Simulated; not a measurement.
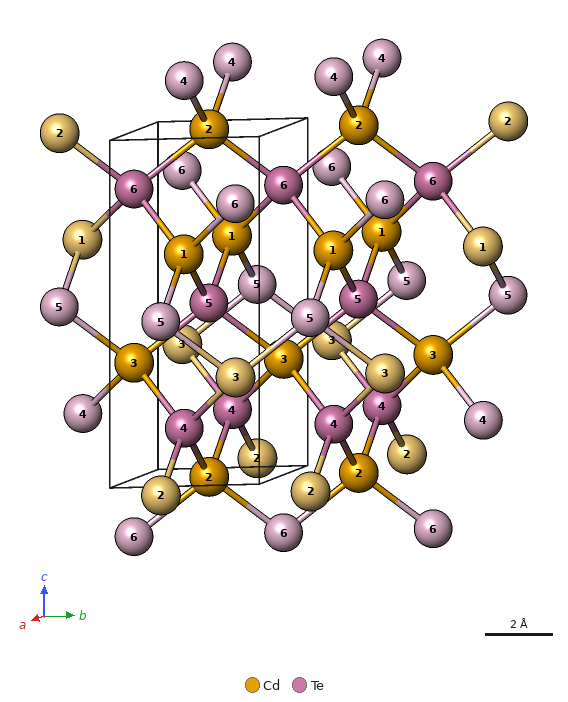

*The input geometry (ball-and-stick view of the cell of the calculation, repeated 1 × 2 × 1, seen slightly off an axis; neighbours outside the cell are drawn fainter; atoms are numbered from 1 in the order of the input). An atom can appear more than once, as a periodic image.*

Near neighbours in the periodic cell (some may lie outside the picture): Cd has 4 Te at 2.87 to 2.88 Å; Te has 4 Cd at 2.87 to 2.88 Å.

# Run report: CdTe, single-point calculation

CdTe (P3₁21, 6 atoms in the cell), computed with DFT, r2SCAN, dispersion d3bj, plane waves, PAW, no spin polarisation.

The structure derives from a Materials Project entry. Figures and captions count atoms from 1; the log counts them from 0 in places.

The input
```yaml
crystal:
  lattice:
    - [4.5611001596, 0.0, 0.0]
    - [-2.2805500798, 3.9500286074, 0.0]
    - [0.0, 0.0, 10.4701369792]
  atoms:
    - { symbol: Cd, position: [0.0, 0.494786771, 0.6666666667] }
    - { symbol: Cd, position: [0.505213229, 0.505213229, 0.0] }
    - { symbol: Cd, position: [0.494786771, 0.0, 0.3333333333] }
    - { symbol: Te, position: [0.0, 0.4978249275, 0.1666666667] }
    - { symbol: Te, position: [0.5021750725, 0.5021750725, 0.5] }
    - { symbol: Te, position: [0.4978249275, 0.0, 0.8333333333] }
basis:
  ecutwfc: 500
  xc_grid: 4
kpoints:
  mp_grid: { grid: [12, 12, 4] }
hamiltonian:
  xc: r2scan
  dispersion: d3bj
scf:
  occupations: { method: gaussian, width: 0.02 }
  n_extra_bands: 8
output:
  forces: true
  eigenvalues: true
  stress: true
```

Launch command:
```bash
dft run input.yaml --threads 1 --pin off --max-ram 3072MiB --backend cpu --events-out ev --progress --plain --runs-dir out
```

Log
```
Warning: the engine holds no damping parameters fitted to this dispersion correction and functional, so the run takes those fitted to r2scan beside the three-body term, which d3bj leaves out (hamiltonian.dispersion, under Limitations)
scf.n_extra_bands = 8 over 54 filled bands (N_el = 108.0): the run solves 62 bands
Engine: dft, aarch64-unknown-linux-gnu
Pseudopotentials: kind: paw
Pseudopotential: Cd, paw, valence charge 20, recommended cutoff 500 eV (meta_gga), Cd.paw
Pseudopotential: Te, paw, valence charge 16, recommended cutoff 500 eV (meta_gga), Te.paw
Functional definition: r2SCAN
  parameter k0 = 0.174
  parameter k1 = 0.065
  parameter a1 = 4.9479
  exchange = r2scan_x(k0 = k0, k1 = k1, a1 = a1)
  correlation = r2scan_c
Crystal: 6 atoms, lattice volume = 188.635 Å³
Basis set: ecut = 500 eV, 4773 PW (Γ), exchange–correlation on 144×144×320 points (64 copies of the dense FFT grid, shifted against one another)
Bands: 62, of which v1, the nominal top of the filled ones, is band 54 counted from 1 (53 counted from 0)
Symmetry: 6 space group operations
Space group: P3121 (ITA 152), of the structure as read, at distance tolerance 5.7e-5 Å
k-points: 69 of 576 (time reversal used)
Non-local potential: Cd, projectors of the file, l = 0: 3, l = 1: 2, l = 2: 2, l = 3: 1
Non-local potential: Te, projectors of the file, l = 0: 2, l = 1: 2, l = 2: 2, l = 3: 2
PAW form: soft (Blöchl's): semilocal exchange-correlation on the pseudo side does not see the compensation charge
PAW frozen core: Cd, regenerated for the run's functional (the file was generated under x = pbe(κ = 0.804, μ = 0.2195149727645171), c = pbe(β = 0.06672455060314922))
PAW frozen core: Te, regenerated for the run's functional (the file was generated under x = pbe(κ = 0.804, μ = 0.2195149727645171), c = pbe(β = 0.06672455060314922))
PAW one-centre angular grid: Cd, 590 points (default); XC on 160 Gauss nodes
PAW one-centre angular grid: Te, 590 points (default); XC on 160 Gauss nodes
Initial density: superposition of atomic densities (neutral atoms: chi_scale 0, normalization atom), corrected by the library's trained network
Initial wavefunctions: pseudopotential atomic-orbital guess
Functional: x = r2scan, c = r2scan; τ floored in thin density (d = 2e-4 eV/Å³)
SCF iter   1: F=—  HF=-45792.891525 eV  |F-HF|=—  |Δ(HF+E_count)|=         —  Δρ=4.73e-3  dr2=2.24e-2  dr2_τ=3.15e-2  ethr=1.77e-3  ⟨swp⟩=7.7  Hψ=16270  notcnv=0  defer=1
preconditioner: auto → Resta (q_TF=auto, 2.486 Å⁻¹)  ε∞=4.3  [insulator: Δε(μ)=0.564 eV  Ē_g=10.947 eV  σ=0.020 eV  W_gap=1.00  n_scr=50 (ndim 8)  ℏωp=19.9 eV  f_vac=0.041  D(μ)=0.00/eV (n_scr^D=0)  ε∞_Penn≈4.3]
SCF iter   2: F=—  HF=-45792.912267 eV  |F-HF|=—  |Δ(HF+E_count)|=   2.07e-2  Δρ=2.67e-3  dr2=6.47e-3  dr2_τ=1.15e-3  ethr=2.07e-5  ⟨swp⟩=3.0  Hψ=7432  notcnv=0  defer=176
SCF iter   3: F=—  HF=-45792.915537 eV  |F-HF|=—  |Δ(HF+E_count)|=   3.27e-3  Δρ=4.95e-4  dr2=4.97e-4  dr2_τ=1.31e-5  ethr=5.99e-6  ⟨swp⟩=3.0  Hψ=8205  notcnv=0  defer=176
SCF iter   4: F=—  HF=-45792.915673 eV  |F-HF|=—  |Δ(HF+E_count)|=   1.36e-4  Δρ=1.10e-4  dr2=2.13e-5  dr2_τ=1.07e-6  ethr=4.60e-7  ⟨swp⟩=2.0  Hψ=5965  notcnv=0  defer=176
SCF iter   5: F=—  HF=-45792.915665 eV  |F-HF|=—  |Δ(HF+E_count)|=   8.30e-6  Δρ=4.48e-5  dr2=3.32e-6  dr2_τ=1.55e-7  ethr=1.98e-8  ⟨swp⟩=2.0  Hψ=7000  notcnv=0  defer=176
SCF iter   6: F=—  HF=-45792.915668 eV  |F-HF|=—  |Δ(HF+E_count)|=   3.65e-6  Δρ=8.86e-6  dr2=1.82e-7  dr2_τ=2.97e-9  ethr=3.08e-9  ⟨swp⟩=2.0  Hψ=5965  notcnv=0  defer=176
SCF iter   7: F=-45792.915668 eV  HF=-45792.915668 eV  |F-HF|=3.57e-9  |Δ(HF+E_count)|=   2.52e-7  Δρ=1.56e-6  dr2=4.91e-9  dr2_τ=8.40e-11  ethr=9.26e-11  ⟨swp⟩=10.4  Hψ=18191  notcnv=0
SCF 1 converged in 7 iterations: F = -45792.915668 eV  dr2 = 4.91e-9
  greatest PAW one-centre occupation: 1.001 electrons in one spin orbital (limit 2), on the Cd atom at site 2 (counted from 0), in its partial waves of l = 1
SCF converged after 7 iterations
Free energy (F): -45792.915668 eV
Harris-Foulkes:  -45792.915668 eV  (|F-HF|=3.57e-9)
Internal energy: -45792.915668 eV  (E = F + TS)
E sigma→0 (E₀):  -45792.915668 eV
Fermi energy:    8.761251 eV
--- Per-component energies (eV) ---
  E_band       = -2369.238879
  E_kinetic    = 2056.251398
  E_local      = -15033.492583  (includes V_loc(G=0)·N_el)
  E_nonlocal   = -826.936052
  E_hartree    = 7647.450848
  E_xc         = -849.810581
  E_vxc        = -1071.478224  (∫ρ·V_xc dr)
  E_paw        = -26379.149371  (= ΣΔE_a)
  E_vpaw       = -2860.784772  (= ΣTr[D̂ρ^β])
  E_aug_tail   = -0.000094  (compensation charges beyond the density's cutoff)
  E_vtau       = 72.298522  (kinetic-family band-sum trace: ∫τ·v_τ [+ j·A + Jᵃ·Aᵃ] dr)
  E_ewald      = -12405.314139
  E_disp       = -1.075350  (pairwise vdW)
  E_core_change = -0.839746  (= ΣΔE_core)
  E_smearing   = -0.000000  (= −TS)
  E_closure    = 0.000000  (closes the sum)
  Σ components = -45792.915668   (vs F -45792.915668, Δ=0.00e0)
--- Forces (eV/Å), atoms counted from 1 ---
  atom   1  Cd    -0.00208014     0.00360290    -0.00000000
  atom   2  Cd    -0.00208014    -0.00360290     0.00000000
  atom   3  Cd     0.00416027     0.00000000     0.00000000
  atom   4  Te     0.00053460    -0.00092595     0.00000000
  atom   5  Te     0.00053460     0.00092595     0.00000000
  atom   6  Te    -0.00106919    -0.00000000     0.00000000
  max |Σ_I F_I| component: 1.85e-17 eV/Å
--- Stress (GPa, compression-positive) ---
       -0.918210       0.000000       0.000000
        0.000000      -0.918210      -0.000000
        0.000000       0.000000      -0.918539
  P = ⅓ Tr σ = -0.9183 GPa (-9.183 kbar)
--- Band table (eV; the first three rows and the last of 69) ---
  k-point 0: bands = ["-96.7530", "-96.7530", "-96.7530", "-56.9191", "-56.9191", "-56.9191", "-56.8998", "-56.8998", "-56.8998", "-56.8982", "-56.8982", "-56.8981", "-28.5165", "-28.5165", "-28.5150", "-28.5049", "-28.5048", "-28.5048", "-28.4757", "-28.4757", "-28.4755", "-28.4571", "-28.4562", "-28.4562", "-28.4480", "-28.4470", "-28.4470", "-3.3558", "-2.7156", "-2.7156", "-0.4139", "-0.4139", "-0.2672", "-0.2441", "-0.2441", "-0.1987", "-0.1920", "-0.1676", "-0.1676", "-0.1472", "-0.1391", "-0.1391", "-0.0842", "0.0261", "0.0261", "4.4702", "4.4702", "6.5714", "7.8642", "7.8642", "7.8942", "7.8942", "8.0437", "8.3409", "9.0610", "11.3987", "11.3987", "12.9921", "12.9921", "13.7599", "13.7599", "14.8527"]
  k-point 1: bands = ["-96.7530", "-96.7530", "-96.7530", "-56.9191", "-56.9191", "-56.9191", "-56.8998", "-56.8998", "-56.8998", "-56.8982", "-56.8981", "-56.8981", "-28.5169", "-28.5160", "-28.5151", "-28.5049", "-28.5049", "-28.5048", "-28.4758", "-28.4756", "-28.4755", "-28.4570", "-28.4565", "-28.4560", "-28.4479", "-28.4474", "-28.4468", "-3.3048", "-2.9476", "-2.5312", "-0.4613", "-0.3463", "-0.2644", "-0.2575", "-0.2415", "-0.2200", "-0.1891", "-0.1751", "-0.1624", "-0.1573", "-0.1492", "-0.1168", "-0.0785", "-0.0280", "0.0984", "3.8277", "5.3766", "6.6742", "7.4008", "7.5268", "7.8532", "7.9080", "8.0213", "8.2976", "9.7883", "11.1429", "11.4961", "12.5875", "13.5442", "13.6212", "14.3348", "14.4560"]
  k-point 2: bands = ["-96.7530", "-96.7530", "-96.7530", "-56.9191", "-56.9191", "-56.9191", "-56.8999", "-56.8998", "-56.8998", "-56.8982", "-56.8981", "-56.8981", "-28.5170", "-28.5155", "-28.5155", "-28.5049", "-28.5049", "-28.5048", "-28.4758", "-28.4755", "-28.4755", "-28.4568", "-28.4568", "-28.4559", "-28.4477", "-28.4477", "-28.4467", "-3.1600", "-3.1600", "-2.4603", "-0.4782", "-0.2750", "-0.2750", "-0.2640", "-0.2545", "-0.2545", "-0.1830", "-0.1830", "-0.1606", "-0.1553", "-0.1553", "-0.1085", "-0.0605", "-0.0605", "0.1370", "3.5885", "6.4287", "6.4287", "6.9677", "6.9677", "7.8503", "7.9660", "7.9660", "8.4615", "10.6032", "10.6032", "11.5236", "12.4449", "13.7309", "13.8318", "14.3920", "14.3920"]
  k-point 68: bands = ["-96.7530", "-96.7530", "-96.7530", "-56.9191", "-56.9191", "-56.9191", "-56.8998", "-56.8998", "-56.8998", "-56.8982", "-56.8982", "-56.8981", "-28.5167", "-28.5167", "-28.5153", "-28.5044", "-28.5044", "-28.5043", "-28.4752", "-28.4752", "-28.4752", "-28.4570", "-28.4565", "-28.4565", "-28.4472", "-28.4468", "-28.4468", "-2.6294", "-2.6294", "-2.6081", "-0.3994", "-0.2349", "-0.2349", "-0.2156", "-0.2106", "-0.2106", "-0.1833", "-0.1337", "-0.1337", "-0.1072", "-0.1072", "-0.0914", "0.1820", "0.3935", "0.3935", "3.6377", "4.6542", "4.6542", "5.7441", "5.7441", "5.9245", "5.9245", "6.8658", "7.7868", "11.3027", "11.3027", "11.4319", "12.8171", "13.3256", "13.3256", "14.0211", "15.1067"]
```

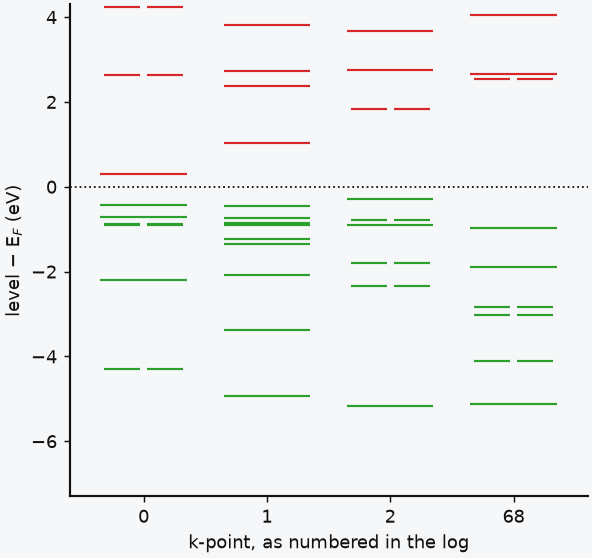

*Kohn–Sham levels near the Fermi level (dotted) at the few k-points that the log prints; levels within 0.02 eV of each other stand side by side.*

Among these points the highest filled and lowest empty levels are 0.60 eV apart, which is the gap on the mesh.

Results in brief

```csv
quantity,value
outcome,converged
space group (tolerance 0.01 Å),P3₁21 (152)
electrons treated,108
free energy,−45792.9157 eV
Fermi energy,8.761 eV
gap on the k-point mesh,0.60 eV
pressure,−0.92 GPa
largest force (length of the vector),0.004 eV/Å
hardware,"1 thread of Arm Neoverse V1, 24 GiB of memory available, shared host"
wall time,2.3 min
peak memory,1.2 GiB
```

Remarks

Settings chosen away from the usual ones: basis.xc_grid set to 4; hamiltonian.dispersion set to d3bj; scf.n_extra_bands set to 8. Notes on the run: the dispersion correction has no parameters fitted for this combination and takes those fitted for r2SCAN with other terms.
